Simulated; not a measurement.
A structure file:

```
In As
1.0
     6.04800    0.00000    0.00000
     0.00000    6.04800    0.00000
     0.00000    0.00000    6.04800
In As
4 4
Direct
  0.00000 0.00000 0.00000
  0.00000 0.50000 0.50000
  0.50000 0.00000 0.50000
  0.50000 0.50000 0.00000
  0.25000 0.75000 0.25000
  0.25000 0.25000 0.75000
  0.75000 0.75000 0.75000
  0.75000 0.25000 0.25000
```

Before looking at a picture, describe the arrangement of atoms.

The solid is InAs. Its lattice is face-centred cubic, its space group F-43m (No. 216). Prototype: zinc blende (sphalerite type). The cell holds 8 atoms (4 In, 4 As), Z = 4. Each In atom has four As in a tetrahedral arrangement at 2.62 Å around it. Each As atom has four In in a tetrahedral arrangement at 2.62 Å around it. The bonds build a three-dimensional framework.

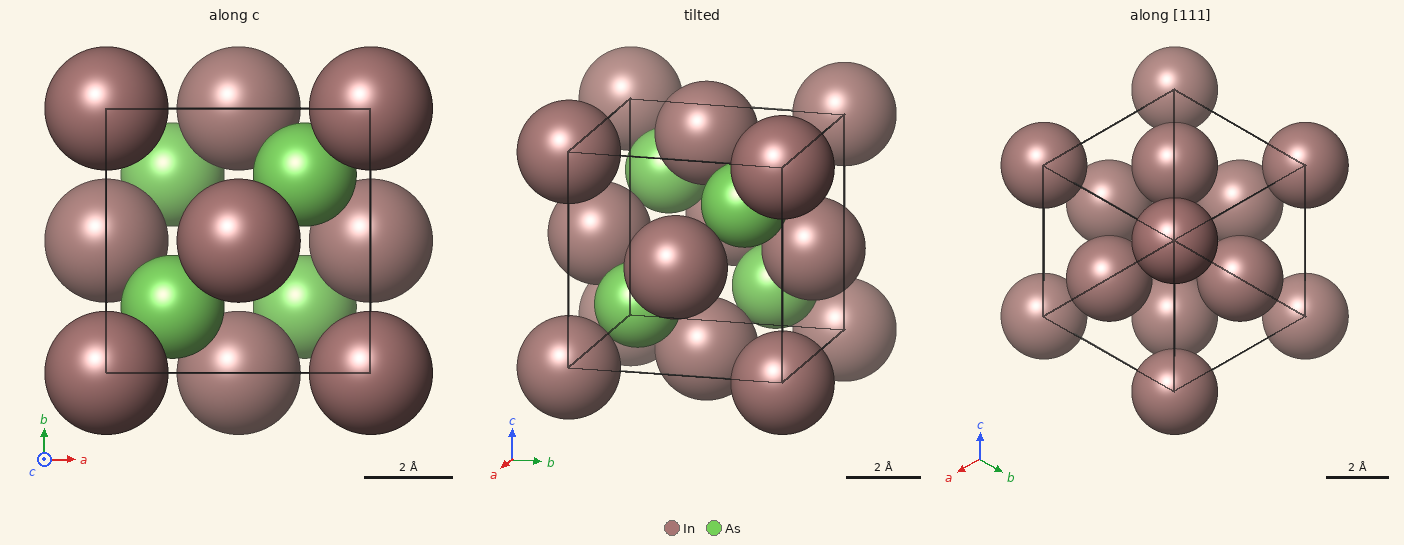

The figure gives a space-filling picture of the atoms, viewed along the c axis, slightly off an axis and along [111]. Atoms at the boundary of the conventional unit cell (the box) are drawn once for each face, edge or corner they touch. Colours: indium brown, arsenic green.

Origin of the cell: a structure as deposited in the Crystallography Open Database. Earlier steps of the study may have refined or changed the cell and positions. It was the input of a calculation with the program.

The PBE single point behind this (8 atoms in its input) took 87 s on one thread of AMD EPYC (Zen 3), with a peak memory of 0.68 GiB. Command: `dft run input.yaml --threads 1 --pin off --max-ram 2560MiB --backend cpu --events-out ev --progress --plain --runs-dir out`. The host was shared, so the time is rough. The program was a development build.
